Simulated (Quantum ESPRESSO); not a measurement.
# Structure of In₂Bi

In₂Bi, hexagonal, space group P6₃/mmc (No. 194), with a = 5.378 Å and c = 6.727 Å. This is the relaxed structure, by PBE with D3(BJ) dispersion in Quantum ESPRESSO.

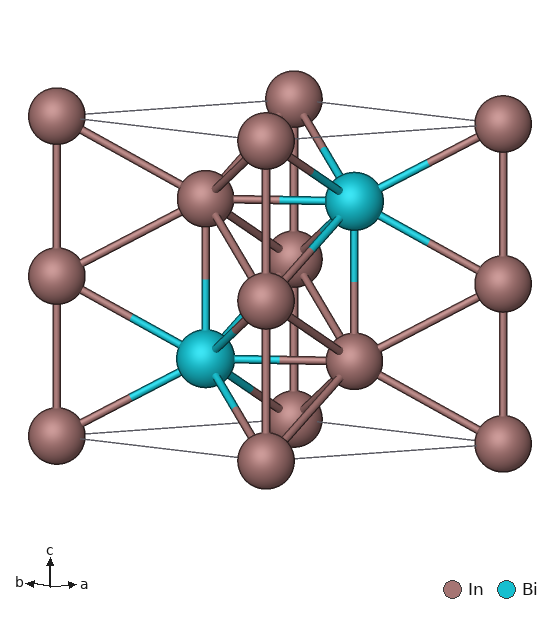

Of the 4 In atoms in the cell, 2 have eight In and six Bi neighbours, two at 3.36 Å and twelve at 3.53 Å. The other 2 have six In and five Bi neighbours, three at 3.10 Å and eight at 3.36–3.53 Å. Around each Bi lie 11 In, three at 3.10 Å and eight at 3.36–3.53 Å.

The conventional cell holds 2 formula units in 168.5 Å³, which makes a density of 8.65 g/cm³.

Run time: 4.5 min on 8 MPI ranks of Arm Neoverse V2, shared host (Quantum ESPRESSO's pw.x, cell relaxation, PBE+D3(BJ), In2Bi, 6 atoms, k-mesh 6×6×4, cutoff 612.3 eV).

[This study's Quantum ESPRESSO runs used version 7.5.]
